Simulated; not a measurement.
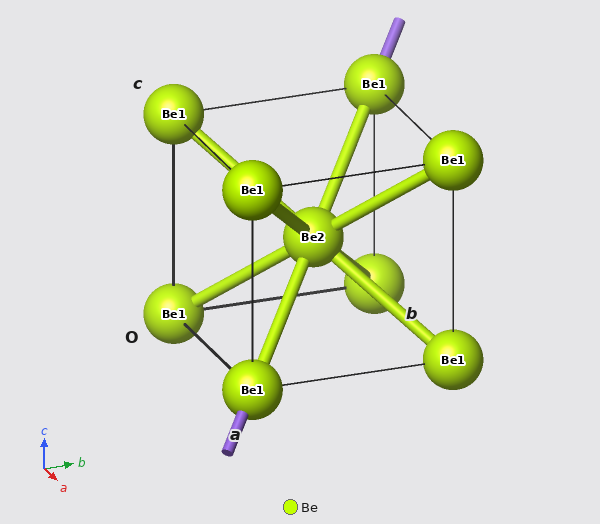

For Be, the input geometry of an electronic-structure calculation (not necessarily at equilibrium): the coloured rod is the axis of a symmetry operation of the crystal. Symmetry computed with spglib at a tolerance of 0.002 Å; standard conventional cell.

a = 2.506 Å, b = 2.506 Å, c = 2.506 Å, α = 90.00°, β = 90.00°, γ = 90.00°.

```csv
atom,x,y,z
Be1,0.0000,0.0000,0.0000
Be2,0.5000,0.5000,0.5000
```

Take the operation x, y, z → −y+1, z, −x+1.

### What kind of operation is it, and where does it lie?

It is a 3-fold rotation, about the line along [−1 1 1] through (1/2, 1/2, 1/2).

### Onto which atom does it carry each atom (up to whole multiples of a, b and c)?

Be1 → Be1, Be2 → Be2.

The r2SCAN single point behind this needed 8.2 s of wall time on one thread (processor not recorded). The program was a development build.
